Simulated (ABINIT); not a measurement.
# Quasiparticle gap of KI (Cmcm) in ABINIT, part 2 of 2

Aim: the G0W0 gap of KI (Cmcm) on LDA, step by step.

ABINIT 10.8.3; LDA and many-body steps on it, plane waves. Known limits of the many-body steps: not at the basis limit; no spin-orbit coupling; coarse k mesh.

So far. Step 2 (Ground state): The gap is direct, at Γ. Step 3 (Empty states on the mesh, 3×3×1 mesh, 117 bands): On this mesh the gap is 3.387 eV.

### 4. Screening, 3×3×1 mesh, 107 bands, screening to 98 eV

The RPA dielectric matrix is built and inverted for each q.

This step: RPA screening on LDA, plane waves, norm-conserving pseudopotentials.

run.abi

```
acell 3*1.0 Angstrom
rprim 
  2.512660000000 -4.255227000000 0.000000000000
  2.512660000000 4.255227000000 0.000000000000
  0.000000000000 0.000000000000 8.676589000000
ntypat 2
znucl 19 53
natom 4
typat 1 1 2 2
xred 
  0.500000000000 0.500000000000 0.500000000000
  0.500000000000 0.500000000000 0.000000000000
  0.840230000000 0.159770000000 0.250000000000
  0.159770000000 0.840230000000 0.750000000000
pp_dirpath "pseudos"
pseudos "K.upf, I.upf"
ecut 32
ngkpt 3 3 1
nshiftk 1
shiftk 0 0 0
kptopt 1
chksymbreak 0
istwfk *1
occopt 1
irdwfk 1
optdriver 3
nband 107
ecuteps 3.6
inclvkb 2
awtr 1
symchi 1
indata_prefix "in"
outdata_prefix "out"
tmpdata_prefix "tmp"
```

Launch:

```sh
$ OMP_NUM_THREADS=1 mpirun -n 4 abinit run.abi > log
```

Numbers of over 12 decimals in the logs are rounded to 6 here.

What it wrote:

```text
.Version 10.8.3 of ABINIT. v10.8.2 released Aug 2026.

 Symmetries : space group Cm c m (# 63); Bravais oC (1-face-center ortho.)
[... echo of the input left out ...]
== DATASET  1 ==================================================================
-   mpi_nproc: 4, omp_nthreads: 1 (-1 if OMP is not activated)

--- !DatasetInfo
iteration_state: {dtset: 1, }
dimensions: {natom: 4, nkpt: 4, mband: 107, nsppol: 1, nspinor: 1, nspden: 1, mpw: 10852, }
cutoff_energies: {ecut:  32.0, pawecutdg:  -1.0, }
electrons: {nelect:   3.20000000E+01, charge:   0.00000000E+00, occopt:   1.00000000E+00, tsmear:   1.00000000E-02, }

 SCREENING: Calculation of the susceptibility and dielectric matrices

 Based on a program developped by R.W. Godby, V. Olevano, G. Onida, and L. Reining.
 Incorporated in ABINIT by V. Olevano, G.-M. Rignanese, and M. Torrent.
.Using double precision arithmetic ; gwpc =  8

[... cell and pseudopotentials left out ...]
--------------------------------------------------------------------------------

 ==== K-mesh for the wavefunctions ====
 Number of points in the irreducible wedge :     4
[... list of points left out ...]
 Together with  8 symmetry operations and time-reversal symmetry
 yields     9 points in the full Brillouin Zone.

 ==== Q-mesh for the screening function ====
 Number of points in the irreducible wedge :     4
[... list of points left out ...]
 Together with  8 symmetry operations and time-reversal symmetry
 yields     9 points in the full Brillouin Zone.

 setmesh: FFT mesh size selected  =    27x   27x   60
          total number of points  =        43740

 vcoul_init : cutoff-mode = AUXILIARY_FUNCTION
 q-points for optical limit:   1
     1)      0.000010    0.000020    0.000030

- screening: taking advantage of time-reversal symmetry
- Maximum band index for partially occupied states nbvw = 16
- Remaining bands to be divided among processors   nbcw = 91
- Number of bands treated by each node ~22

 Number of electrons calculated from density =   32.0000; Expected =   32.0000
 average of density, n =  0.025557
 r_s =    2.1060
 omega_plasma =   15.4211 [eV]

 calculating chi0 at frequencies [eV] :
  1    0.000000E+00    0.000000E+00
  2    0.000000E+00    1.542107E+01

--------------------------------------------------------------------------------
  q-point number  1        q = ( 0.000000, 0.000000, 0.000000) [r.l.u.]
--------------------------------------------------------------------------------
[... chi0 elements left out ...]
 For q-point:  0.000010 0.000020 0.000030
  dielectric constant =   2.9151
  dielectric constant without local fields =   3.5505

  Average fulfillment of the sum rule on Im[epsilon] for q-point    1 :     69.87  [%]
[... wings left out ...]
  q-point number  2        q = ( 0.333333, 0.000000, 0.000000) [r.l.u.]
--------------------------------------------------------------------------------
[... chi0 elements left out ...]
  Average fulfillment of the sum rule on Im[epsilon] for q-point    2 :     74.83  [%]

 [... 2 further q-points ...]
```

It took 19 s on 4 MPI ranks of Arm Neoverse V2, shared host; peak memory 1 GiB; 74 s of CPU time.

Numbers from this step:

```yaml
eps_infinity_with_local_fields_on_this_mesh_along_the_program_s_q_direction: 2.915
the_same_without_local_fields: 3.550
plasma_frequency: 15.42 eV
plane_waves_in_the_screening_matrix: 393
```

Local fields lower ε∞ by 18 %. On a Γ-centred mesh this coarse the value itself is usually too large, while a short band sum pulls it down.

### 5. Self-energy, 3×3×1 mesh, 107 bands, screening to 98 eV

The self-energy is evaluated for the states that the input lists, and the levels follow from it, in one-shot runs by the linearised quasiparticle equation.

This step: G0W0 on LDA, plane waves, norm-conserving pseudopotentials.

Changes to run.abi since step 4:

```diff
@@ -25,8 +25,15 @@
 irdwfk 1
-optdriver 3
+optdriver 4
 nband 107
+gwcalctyp 0
+ecutsigx 32
+symsigma 1
+nkptgw 1
+kptgw 
+  0.0000000000 0.0000000000 0.0000000000
+bdgw 
+  15 18
 ecuteps 3.6
-inclvkb 2
-awtr 1
-symchi 1
+irdscr 1
+ppmodel 1
 indata_prefix "in"
```

What it wrote:

```text
.Version 10.8.3 of ABINIT. v10.8.2 released Aug 2026.

 Symmetries : space group Cm c m (# 63); Bravais oC (1-face-center ortho.)
[... echo of the input left out ...]
== DATASET  1 ==================================================================
-   mpi_nproc: 4, omp_nthreads: 1 (-1 if OMP is not activated)

--- !DatasetInfo
iteration_state: {dtset: 1, }
dimensions: {natom: 4, nkpt: 4, mband: 107, nsppol: 1, nspinor: 1, nspden: 1, mpw: 10852, }
cutoff_energies: {ecut:  32.0, pawecutdg:  -1.0, }
electrons: {nelect:   3.20000000E+01, charge:   0.00000000E+00, occopt:   1.00000000E+00, tsmear:   1.00000000E-02, }

 SIGMA: Calculation of the GW corrections

 Based on a program developped by R.W. Godby, V. Olevano, G. Onida, and L. Reining.
 Incorporated in ABINIT by V. Olevano, G.-M. Rignanese, and M. Torrent.
.Using double precision arithmetic ; gwpc =  8

[... cell and pseudopotentials left out ...]
--------------------------------------------------------------------------------

 ==== K-mesh for the wavefunctions ====
 Number of points in the irreducible wedge :     4
[... list of points left out ...]
 Together with  8 symmetry operations and time-reversal symmetry
 yields     9 points in the full Brillouin Zone.

 ==== Q-mesh for screening function ====
 Number of points in the irreducible wedge :     4
[... list of points left out ...]
 Together with  8 symmetry operations and time-reversal symmetry
 yields     9 points in the full Brillouin Zone.

 vcoul_init : cutoff-mode = AUXILIARY_FUNCTION
 q-points for optical limit:   1
     1)      0.000010    0.000020    0.000030
 setmesh: FFT mesh size selected  =    45x   45x   90
          total number of points  =       182250

 Number of electrons calculated from density =   32.0000; Expected =   32.0000
 average of density, n =  0.025557
 r_s =    2.1060
 omega_plasma =   15.4211 [eV]

 === KS Band Gaps ===
  >>>> For spin  1
   Minimum direct gap =   3.3866 [eV], located at k-point      :   0.0000  0.0000  0.0000
   Fundamental gap    =   3.3866 [eV], Top of valence bands at :   0.0000  0.0000  0.0000
                                       Bottom of conduction at :   0.0000  0.0000  0.0000
 SIGMA fundamental parameters:
 PLASMON POLE MODEL  1
 number of plane-waves for SigmaX                10785
 number of plane-waves for SigmaC and W            393
 number of plane-waves for wavefunctions         10785
 number of bands                                   107
 number of independent spin polarizations            1
 number of spinorial components                      1
 number of k-points in IBZ                           4
 number of q-points in IBZ                           4
 number of symmetry operations                       8
 number of k-points in BZ                            9
 number of q-points in BZ                            9
 number of frequencies for dSigma/dE                 9
 frequency step for dSigma/dE [eV]                0.25
 number of omega for Sigma on real axis              0
 max omega for Sigma on real axis  [eV]           0.00
 zcut for avoiding poles [eV]                     0.10

 EPSILON^-1 parameters (SCR file):
 dimension of the eps^-1 matrix on file            393
 dimension of the eps^-1 matrix used               393
 number of plane-waves for wavefunctions         10785
 number of bands                                   107
 number of q-points in IBZ                           4
 number of frequencies                               2
 number of real frequencies                          1
 number of imag frequencies                          1

 matrix elements of self-energy operator (all in [eV])

 Perturbative Calculation

--- !SelfEnergy_ee
iteration_state: {dtset: 1, }
kpoint     : [   0.000,    0.000,    0.000, ]
spin       : 1
KS_gap     :    3.387
QP_gap     :    5.502
Delta_QP_KS:    2.115
data: !SigmaeeData |
     Band     E0 <VxcDFT>   SigX SigC(E0)      Z dSigC/dE  Sig(E)    E-E0       E
       15  -0.300 -11.028 -14.079   1.784   0.806  -0.240 -12.050  -1.022  -1.322
       16  -0.235 -11.039 -14.083   1.782   0.807  -0.239 -12.057  -1.019  -1.254
       17   3.152  -6.784  -2.828  -2.659   0.845  -0.183  -5.687   1.097   4.248
       18   4.942  -6.642  -2.781  -2.648   0.842  -0.188  -5.621   1.021   5.963

== END DATASET(S) ==============================================================
================================================================================

 -outvars: echo values of variables after computation  --------
           etotal      0.0000000000E+00
            nband         107
             nkpt           4
          spgroup          63
 [... the other variables as echoed above ...]

 Calculation completed.
```

Elapsed: 5.7 s, on 4 MPI ranks; peak memory 0.84 GiB; 22 s of CPU time.

This step gave:

| Quantity | Value |
| --- | --- |
| G0W0 gap on the points computed | 5.502 eV |
| starting gap on the mesh | 3.387 eV |
| k of the valence top | 0, 0, 0 |
| k of the conduction bottom | 0, 0, 0 |
| Z at the valence top | 0.807 |
| Z at the conduction bottom | 0.845 |
| least direct G0W0 gap on the computed points | 5.502 eV |

The gap on the mesh goes from 3.39 eV to 5.50 eV, a correction of +2.12 eV.

Limits: finite bands, cutoff and mesh; no spin-orbit coupling; coarse k mesh. v1 is the top filled band, c1 the lowest empty one. The levels before and after the correction (eV, zero at the valence-band top of each column):

|  | conduction bottom | valence top |
| --- | --- | --- |
| Kohn-Sham | 3.39 | 0.00 |
| G0W0 | 5.50 | 0.00 |

|  | level | energy (eV) |
| --- | --- | --- |
| Kohn-Sham | Γ v2 | -0.065 |
| Kohn-Sham | Γ v1 | 0.000 |
| Kohn-Sham | Γ c1 | 3.387 |
| Kohn-Sham | Γ c2 | 5.177 |
| G0W0 | Γ v2 | -0.068 |
| G0W0 | Γ v1 | 0.000 |
| G0W0 | Γ c1 | 5.502 |
| G0W0 | Γ c2 | 7.217 |

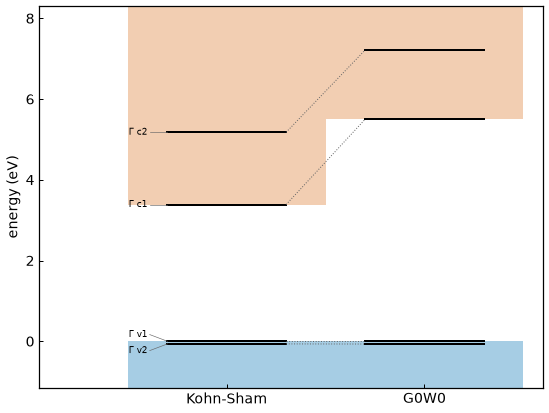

Levels before and after the correction. Shaded: valence and conduction bands.

### 6. Where the time went

Times are wall times on 4 MPI ranks of Arm Neoverse V2, shared host, good to a factor of about two.

| step | time | share | memory (GiB) |
| --- | --- | --- | --- |
| ground state | 72 s | 54 % | 0.56 |
| empty states on the mesh | 37 s | 28 % | 0.46 |
| screening | 19 s | 14 % | 1.0 |
| self-energy | 5.7 s | 4 % | 0.84 |

### 7. Summary of results

| Quantity | Value |
| --- | --- |
| LDA gap | 3.39 eV, direct |
| G0W0 gap on the mesh | 5.50 eV |
| GW settings | 3×3×1 mesh, 107 bands, screening to 98 eV, Godby-Needs plasmon pole |
| known limits | not at the basis limit; no spin-orbit coupling; coarse k mesh |

In words: G0W0 moves the gap on the mesh from 3.39 eV to 5.50 eV (+2.12 eV), with Z of 0.81 and 0.84 at the edges. Local fields lower the RPA ε∞ on this mesh from 3.55 to 2.92; a Γ-centred mesh this coarse tends to raise both, most where the direct gap is narrow, while a short band sum lowers them. Only 1 of the mesh's irreducible points was corrected, so a valley elsewhere could overtake. The dearest step here is «ground state». Bands and cutoff are finite, so the gap is not at the basis limit. The miss can reach some tenths of an eV and take either sign; the mesh is an error of its own. In the G0W0 run levels were corrected at 1 k point alone, so a gap called «on the mesh» is the least over those, and an edge elsewhere would be missed. The 3×3×1 mesh is coarse for this cell, which bears on the long-range parts of exchange and screening. The many-body steps are scalar-relativistic: spin-orbit coupling is not in them.

[Paths, hosts, dates, memory and timing lines, banners, echoed tables and standing remarks are left out of the program output.]

[Logs are printed without paths, hosts, clocks, repeated set-up lines and the standing remarks that a program may print on its own settings, such as how far it seeks lower states.]

[Runs of the session that timed out or met a known fault of the program may be left out.]

[Hosts, paths, dates, database ids (printed as entryN), source tags and the programs' standing remarks are cut or masked in the printed files.]

[G0W0 gaps are taken among the corrected bands and points alone; a level outside them can change the order at an edge.]

[Where the unnamed code stands beside ABINIT at settings called matched, ABINIT's density can come from a denser mesh and the files from another edition; pairs whose starting gaps differed by over 0.03 eV were left out, so agreement reads better than it is.]
